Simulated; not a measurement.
# BN+ (quartet): the correlation ladder, 6-31G, part 2 of 2

Gaussian basis; 6-31G, core rule «outside noble gas», up to 2 orbitals frozen. The steps go on from the part before.

### 10 CCSDTQ on ROHF

Input file in.yaml:

```yaml
crystal:
  periodic: [false, false, false]
  atoms:
    - {symbol: B, position_ang: [0.000000, 0.000000, 0.000000]}
    - {symbol: N, position_ang: [0.000000, 0.000000, 1.315453]}
basis:
  gaussian: {orbitals: 6-31G}
total_charge: 1
magnetization: {spin_polarized: false, initial_magnetization: 3}
correlation: {method: ccsdtq, electrons: outside_noble_gas}
```

On the command line:

```
$ dft run in.yaml --threads 1 --pin off --events-out ev --progress --plain --max-ram 2393MiB
```

Standard output:

```text
Functional definition: HF
  name "HF"
  cite "Fock, Z. Phys. 61, 126 (1930) doi:10.1007/BF01340294"
  parent pbe
  exchange = exact_x
  correlation = 0
403 factors; integrals over basis functions are off by at most 9.0e-8 eV
mean field evaluation 1: about -2136.9233 eV, gradient 2.0e1 eV
mean field evaluation 2: about -2136.9284 eV, gradient 2.0e1 eV
mean field evaluation 4: about -2138.5726 eV, gradient 3.2e0 eV
mean field evaluation 8: about -2138.6468 eV, gradient 6.0e-4 eV
mean field evaluation 16: about -2138.6399 eV, gradient 1.3e-1 eV
mean field evaluation 32: about -2138.3886 eV, gradient 6.9e0 eV
mean field evaluation 64: about -2137.4478 eV, gradient 2.2e-1 eV
mean field evaluation 96: about -2133.7454 eV, gradient 3.7e-1 eV
mean field -2138.64675205 eV, -78.5938185112 hartree, gradient 8.7e-6 eV, S^2 3.750000; 5 other end points of the search recorded, 0 dependent functions left out
mean field evaluation 128: about -2137.6083 eV, gradient 8.6e-1 eV
determinant -2138.64675205 eV, -78.5938185112 hartree, with singles and doubles -2141.18421074 eV, -78.6870683981 hartree
determinant -2137.44849697 eV, -78.5497834491 hartree, with singles and doubles -2140.21942730 eV, -78.6516132603 hartree
2 core orbitals not correlated: weight in the atoms' cores, before any rotation towards them, 1.000 or more for the frozen orbitals, at most 0.000 for the correlated occupied ones
reference -2138.64675205 eV, -78.5938185112 hartree; 5, 2 occupied and 11, 14 virtual orbitals, 403 factors
second order -2.00665614 eV of doubles, -0.04081810 eV of singles
cycle   1  -2.31738613 eV  change   -2.7e-1 eV  update   6.6e-2
cycle   2  -2.50439467 eV  change   -1.9e-1 eV  update   3.2e-2
cycle   3  -2.60579015 eV  change   -1.0e-1 eV  update   2.5e-2
cycle   4  -2.62637785 eV  change   -2.1e-2 eV  update   1.2e-2
cycle   5  -2.63384361 eV  change   -7.5e-3 eV  update   9.0e-3
cycle   6  -2.64455803 eV  change   -1.1e-2 eV  update   4.1e-3
cycle   7  -2.64464184 eV  change   -8.4e-5 eV  update   1.2e-3
cycle   8  -2.64500280 eV  change   -3.6e-4 eV  update   5.3e-4
cycle   9  -2.64523044 eV  change   -2.3e-4 eV  update   2.2e-4
cycle  10  -2.64517723 eV  change    5.3e-5 eV  update   9.6e-5
cycle  11  -2.64516371 eV  change    1.4e-5 eV  update   4.6e-5
cycle  12  -2.64516491 eV  change   -1.2e-6 eV  update   1.7e-5
cycle  13  -2.64516092 eV  change    4.0e-6 eV  update   7.6e-6
cycle  14  -2.64516383 eV  change   -2.9e-6 eV  update   3.9e-6
cycle  15  -2.64516686 eV  change   -3.0e-6 eV  update   1.8e-6
cycle  16  -2.64516734 eV  change   -4.9e-7 eV  update   6.0e-7
Total energy: -2141.29191940 eV, -78.6910266180 hartree
```

It took 10 s on 1 thread of Arm Neoverse V1, shared host.

From the report: correlation -2.6452 eV; T1 0.035; largest double amplitude 0.06.

### 11 CCSDTQ on UHF

Changes to in.yaml since step 10:

```diff
@@ -8,3 +8,3 @@
 total_charge: 1
-magnetization: {spin_polarized: false, initial_magnetization: 3}
+magnetization: {spin_polarized: true, initial_magnetization: 3}
 correlation: {method: ccsdtq, electrons: outside_noble_gas}
```

The command is unchanged.

Standard output:

```text
Functional definition: HF
  name "HF"
  cite "Fock, Z. Phys. 61, 126 (1930) doi:10.1007/BF01340294"
  parent pbe
  exchange = exact_x
  correlation = 0
403 factors; integrals over basis functions are off by at most 9.0e-8 eV
mean field evaluation 1: about -2136.4271 eV, gradient 1.9e1 eV
mean field evaluation 2: about -2136.4350 eV, gradient 1.9e1 eV
mean field evaluation 4: about -2138.6185 eV, gradient 1.9e0 eV
mean field evaluation 8: about -2138.7126 eV, gradient 9.1e-2 eV
mean field evaluation 16: about -2138.6844 eV, gradient 7.8e-1 eV
mean field evaluation 32: about -2138.6990 eV, gradient 6.7e-1 eV
mean field evaluation 64: about -2137.5000 eV, gradient 1.8e-3 eV
mean field evaluation 96: about -2135.5723 eV, gradient 4.4e0 eV
mean field evaluation 128: about -2137.4934 eV, gradient 6.8e-2 eV
mean field -2138.71271637 eV, -78.5962426549 hartree, gradient 3.8e-6 eV, S^2 3.754381; 7 other end points of the search recorded, 0 dependent functions left out
determinant -2138.71271637 eV, -78.5962426549 hartree, with singles and doubles -2141.18627217 eV, -78.6871441540 hartree
determinant -2137.49997222 eV, -78.5516751294 hartree, with singles and doubles -2140.22381629 eV, -78.6517745527 hartree
2 core orbitals not correlated: weight in the atoms' cores, before any rotation towards them, 1.000 or more for the frozen orbitals, at most 0.000 for the correlated occupied ones
reference -2138.71271637 eV, -78.5962426549 hartree; 5, 2 occupied and 11, 14 virtual orbitals, 403 factors
second order -1.99065823 eV of doubles, -0.00000000 eV of singles
cycle   1  -2.25020744 eV  change   -2.6e-1 eV  update   6.7e-2
cycle   2  -2.43806091 eV  change   -1.9e-1 eV  update   3.3e-2
cycle   3  -2.54491293 eV  change   -1.1e-1 eV  update   2.5e-2
cycle   4  -2.56359150 eV  change   -1.9e-2 eV  update   1.1e-2
cycle   5  -2.56859815 eV  change   -5.0e-3 eV  update   8.6e-3
cycle   6  -2.57957536 eV  change   -1.1e-2 eV  update   4.1e-3
cycle   7  -2.57942172 eV  change    1.5e-4 eV  update   1.3e-3
cycle   8  -2.57979985 eV  change   -3.8e-4 eV  update   5.7e-4
cycle   9  -2.58009512 eV  change   -3.0e-4 eV  update   2.2e-4
cycle  10  -2.58002041 eV  change    7.5e-5 eV  update   9.5e-5
cycle  11  -2.58000748 eV  change    1.3e-5 eV  update   4.5e-5
cycle  12  -2.58000957 eV  change   -2.1e-6 eV  update   1.7e-5
cycle  13  -2.58000254 eV  change    7.0e-6 eV  update   8.0e-6
cycle  14  -2.58000530 eV  change   -2.8e-6 eV  update   4.2e-6
cycle  15  -2.58000862 eV  change   -3.3e-6 eV  update   2.0e-6
cycle  16  -2.58000889 eV  change   -2.6e-7 eV  update   6.8e-7
Total energy: -2141.29272525 eV, -78.6910562327 hartree
```

It took 10 s on 1 thread of Arm Neoverse V1, shared host.

From the report: ⟨S²⟩ of the determinant 3.754 (pure quartet: 3.75); correlation -2.5800 eV; T1 0.033; largest double amplitude 0.06.

### 12 CASSCF and MRCISD+Q, 7 electrons in 8 orbitals

Input file in.yaml:

```yaml
crystal:
  periodic: [false, false, false]
  atoms:
    - {symbol: B, position_ang: [0.000000, 0.000000, 0.000000]}
    - {symbol: N, position_ang: [0.000000, 0.000000, 1.315453]}
basis:
  gaussian: {orbitals: 6-31G}
total_charge: 1
magnetization: {spin_polarized: false, initial_magnetization: 3}
correlation: {method: fic_mrcisd_q, electrons: outside_noble_gas, active_space: {window: {electrons: 7, orbitals: 8}, shells: [{species: B, l: s, shell: 2}, {species: B, l: p, shell: 2}, {species: "N", l: s, shell: 2}, {species: "N", l: p, shell: 2}]}}
```

Launched as before.

Standard output:

```text
Functional definition: HF
  name "HF"
  cite "Fock, Z. Phys. 61, 126 (1930) doi:10.1007/BF01340294"
  parent pbe
  exchange = exact_x
  correlation = 0
403 factors; integrals over basis functions are off by at most 9.0e-8 eV
mean field evaluation 1: about -2136.9233 eV, gradient 2.0e1 eV
mean field evaluation 2: about -2136.9284 eV, gradient 2.0e1 eV
mean field evaluation 4: about -2138.5726 eV, gradient 3.2e0 eV
mean field evaluation 8: about -2138.6468 eV, gradient 6.0e-4 eV
mean field evaluation 16: about -2138.5301 eV, gradient 1.9e0 eV
mean field evaluation 32: about -2137.4485 eV, gradient 3.2e-4 eV
mean field -2138.64675205 eV, -78.5938185112 hartree, gradient 8.7e-6 eV, S^2 3.750000; 5 other end points of the search recorded, 0 dependent functions left out
reference -2138.64675205 eV, -78.5938185112 hartree; 7, 4 occupied and 11, 14 virtual orbitals, 403 factors
state -2140.36204588 eV, -78.6568543968 hartree
contracted CI cycle   1: correlation 0.00000000 eV, 0.0000000000 hartree, residual 7.89e0 eV
contracted CI cycle   2: correlation -0.87207375 eV, -0.0320481191 hartree, residual 1.49e0 eV
contracted CI cycle   3: correlation -0.90352539 eV, -0.0332039456 hartree, residual 2.97e-1 eV
contracted CI cycle   4: correlation -0.90483922 eV, -0.0332522280 hartree, residual 6.21e-2 eV
contracted CI cycle   5: correlation -0.90489124 eV, -0.0332541398 hartree, residual 1.26e-2 eV
contracted CI cycle   6: correlation -0.90489354 eV, -0.0332542243 hartree, residual 2.40e-3 eV
contracted CI cycle   7: correlation -0.90489362 eV, -0.0332542272 hartree, residual 4.57e-4 eV
state -2140.36204588 eV, -78.6568543968 hartree; corrected -2141.28091024 eV, -78.6906220388 hartree
Total energy: -2141.28091024 eV, -78.6906220388 hartree
Checks for a lower state left out: starts, orbital_swaps
```

It took 2.1 s on 1 thread of Arm Neoverse V1, shared host.

From the report: 400 determinants; active occupations 1.98, 1.96, 1.00, 0.99, 0.99, 0.03, 0.03, 0.02.

### 13 CASSCF and NEVPT2, 7 electrons in 8 orbitals

Input file in.yaml:

```yaml
crystal:
  periodic: [false, false, false]
  atoms:
    - {symbol: B, position_ang: [0.000000, 0.000000, 0.000000]}
    - {symbol: N, position_ang: [0.000000, 0.000000, 1.315453]}
basis:
  gaussian: {orbitals: 6-31G}
total_charge: 1
magnetization: {spin_polarized: false, initial_magnetization: 3}
correlation: {method: sc_nevpt2, electrons: outside_noble_gas, active_space: {window: {electrons: 7, orbitals: 8}, shells: [{species: B, l: s, shell: 2}, {species: B, l: p, shell: 2}, {species: "N", l: s, shell: 2}, {species: "N", l: p, shell: 2}]}}
```

The command is unchanged.

Standard output:

```text
Functional definition: HF
  name "HF"
  cite "Fock, Z. Phys. 61, 126 (1930) doi:10.1007/BF01340294"
  parent pbe
  exchange = exact_x
  correlation = 0
403 factors; integrals over basis functions are off by at most 9.0e-8 eV
mean field evaluation 1: about -2136.9233 eV, gradient 2.0e1 eV
mean field evaluation 2: about -2136.9284 eV, gradient 2.0e1 eV
mean field evaluation 4: about -2138.5726 eV, gradient 3.2e0 eV
mean field evaluation 8: about -2138.6468 eV, gradient 6.0e-4 eV
mean field evaluation 16: about -2138.5301 eV, gradient 1.9e0 eV
mean field evaluation 32: about -2137.4485 eV, gradient 3.2e-4 eV
mean field -2138.64675205 eV, -78.5938185112 hartree, gradient 8.7e-6 eV, S^2 3.750000; 5 other end points of the search recorded, 0 dependent functions left out
reference -2138.64675205 eV, -78.5938185112 hartree; 7, 4 occupied and 11, 14 virtual orbitals, 403 factors
state -2140.36204588 eV, -78.6568543968 hartree
state -2140.36204588 eV, -78.6568543968 hartree; corrected -2141.05399641 eV, -78.6822831096 hartree
Total energy: -2141.05399641 eV, -78.6822831096 hartree
Checks for a lower state left out: starts, orbital_swaps
```

Wall time 1.4 s (1 thread of Arm Neoverse V1, shared host).

From the report: 400 determinants; active occupations 1.98, 1.96, 1.00, 0.99, 0.99, 0.03, 0.03, 0.02.

### 14 Full CI

Input file in.yaml:

```yaml
crystal:
  periodic: [false, false, false]
  atoms:
    - {symbol: B, position_ang: [0.000000, 0.000000, 0.000000]}
    - {symbol: N, position_ang: [0.000000, 0.000000, 1.315453]}
basis:
  gaussian: {orbitals: 6-31G}
total_charge: 1
magnetization: {spin_polarized: false, initial_magnetization: 3}
correlation: {method: fci, electrons: outside_noble_gas}
```

Launched as before.

Standard output:

```text
Functional definition: HF
  name "HF"
  cite "Fock, Z. Phys. 61, 126 (1930) doi:10.1007/BF01340294"
  parent pbe
  exchange = exact_x
  correlation = 0
403 factors; integrals over basis functions are off by at most 9.0e-8 eV
mean field evaluation 1: about -2136.9233 eV, gradient 2.0e1 eV
mean field evaluation 2: about -2136.9284 eV, gradient 2.0e1 eV
mean field evaluation 4: about -2138.5726 eV, gradient 3.2e0 eV
mean field evaluation 8: about -2138.6468 eV, gradient 6.0e-4 eV
mean field evaluation 16: about -2138.5301 eV, gradient 1.9e0 eV
mean field evaluation 32: about -2137.4485 eV, gradient 3.2e-4 eV
mean field -2138.64675205 eV, -78.5938185112 hartree, gradient 8.7e-6 eV, S^2 3.750000; 5 other end points of the search recorded, 0 dependent functions left out
mean field evaluation 64: about -2137.5000 eV, gradient 3.3e-4 eV
2 core orbitals not correlated: weight in the atoms' cores, before any rotation towards them, 1.000 or more for the frozen orbitals, at most 0.000 for the correlated occupied ones
reference -2138.64675205 eV, -78.5938185112 hartree; 5, 2 occupied and 11, 14 virtual orbitals, 403 factors
state -2141.29176848 eV, -78.6910210720 hartree
Total energy: -2141.29176848 eV, -78.6910210720 hartree
```

Wall time 1.9 s (1 thread of Arm Neoverse V1, shared host).

From the report: 132,480 determinants, symmetry A2.

### 15 Natural occupations

Natural occupations of the FCI state about the gap (report; correlated orbitals 1 to 10): 1.978, 1.947, 0.994, 0.988, 0.988, 0.031, 0.031, 0.021, 0.010, 0.003. The count of effectively unpaired electrons, Σ n²(2 − n)², is 3.02; a single determinant of this spin has 3.

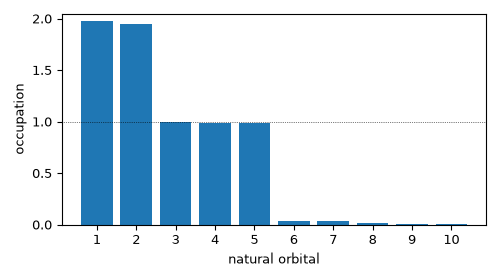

Natural occupations of the FCI state.

### 16 Misses and costs

The yardstick is full CI for this spin, exact in this basis with these frozen cores. Rows without a time come out of other runs: HF, MP2 and CCSD of CCSD(T), CCSDT of CCSDT(Q), CASSCF and MRCISD of the multireference runs.

Differences are taken before rounding.

| method | energy from the lowest RHF (kcal/mol) | from FCI (kcal/mol) | time |
| --- | --- | --- | --- |
| RHF | 0.00 | +61.00 |  |
| UHF | -1.52 | +59.48 |  |
| RMP2 | -47.22 | +13.78 |  |
| UMP2 | -47.43 | +13.57 |  |
| CISD | -57.96 | +3.03 | 0.6 s |
| RCCSD | -58.62 | +2.38 |  |
| UCCSD | -58.67 | +2.33 |  |
| RCCSD(T) | -60.34 | +0.65 | 0.42 s |
| UCCSD(T) | -60.37 | +0.62 | 0.39 s |
| BCCD(T) | -60.21 | +0.79 | 0.48 s |
| RCCSDT | -60.94 | +0.06 |  |
| UCCSDT | -60.96 | +0.04 |  |
| CISDTQ | -60.96 | +0.04 | 2.6 s |
| RCCSDT(Q) | -60.99 | 0.00 | 1.9 s |
| UCCSDT(Q) | -61.06 | -0.06 | 1.8 s |
| RCCSDTQ | -61.00 | 0.00 | 10 s |
| UCCSDTQ | -61.02 | -0.02 | 10 s |
| CASSCF valence | -39.56 | +21.44 |  |
| NEVPT2 valence | -55.51 | +5.48 | 1.4 s |
| MRCISD valence | -60.42 | +0.57 |  |
| MRCISD+Q valence | -60.75 | +0.25 | 2.1 s |
| FCI | -61.00 | 0 | 1.9 s |

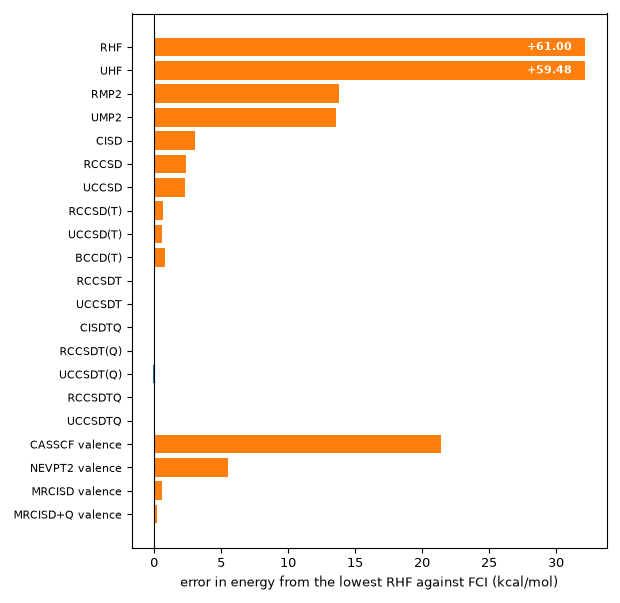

Deviations from FCI, method by method. Bars with a number in them are cut short.

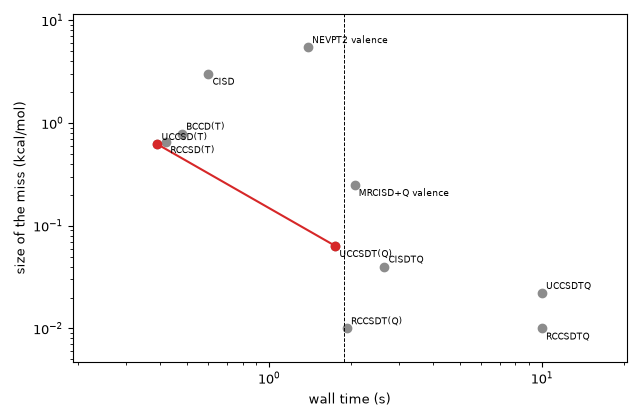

Miss against cost. Red marks the levels that no quicker level drawn beats (of those quicker than the yardstick), and the dashed line is the time of FCI. Misses under 0.01 kcal/mol are drawn at that value. Times are from a shared host.

### 17 What came out

This closing draws on all 2 parts.

| quantity | value |
| --- | --- |
| FCI below the RHF energy | -2.6451 eV |
| RMP2 from FCI | +13.78 kcal/mol |
| UMP2 from FCI | +13.57 kcal/mol |
| RCCSD from FCI | +2.38 kcal/mol |
| RCCSD(T) from FCI | +0.65 kcal/mol |
| UCCSD(T) from FCI | +0.62 kcal/mol |
| RCCSDT(Q) from FCI | 0.00 kcal/mol |
| UCCSDT(Q) from FCI | -0.06 kcal/mol |
| NEVPT2 valence from FCI | +5.48 kcal/mol |
| MRCISD+Q valence from FCI | +0.25 kcal/mol |
| levels within 1 kcal/mol (43 meV) | RCCSD(T), UCCSD(T), BCCD(T), RCCSDT, UCCSDT, CISDTQ, RCCSDT(Q), UCCSDT(Q), RCCSDTQ, UCCSDTQ, MRCISD valence, MRCISD+Q valence |
| T1 diagnostic | 0.034 |
| effectively unpaired electrons | 3.02 |

RCCSD(T) misses by +0.65 kcal/mol, 1.1 % of the correlation energy. UCCSDT(Q) falls below full CI: unrestricted runs freeze a spin-polarised core, another one than full CI's, and coupled cluster isn't variational. One determinant dominates. Of the multireference levels listed MRCISD+Q valence comes nearest in total energy (+0.25 kcal/mol), which doesn't show that its space is the better one. These misses are within one basis, not against nature; the frozen cores of restricted and unrestricted runs differ, which can shift their rows.

For cost: UCCSDT(Q) gets within 0.06 kcal/mol in 1.8 s, where FCI took 1.9 s; the quickest level in the cost chart, UCCSD(T), takes 0.39 s and misses by 0.62 kcal/mol.
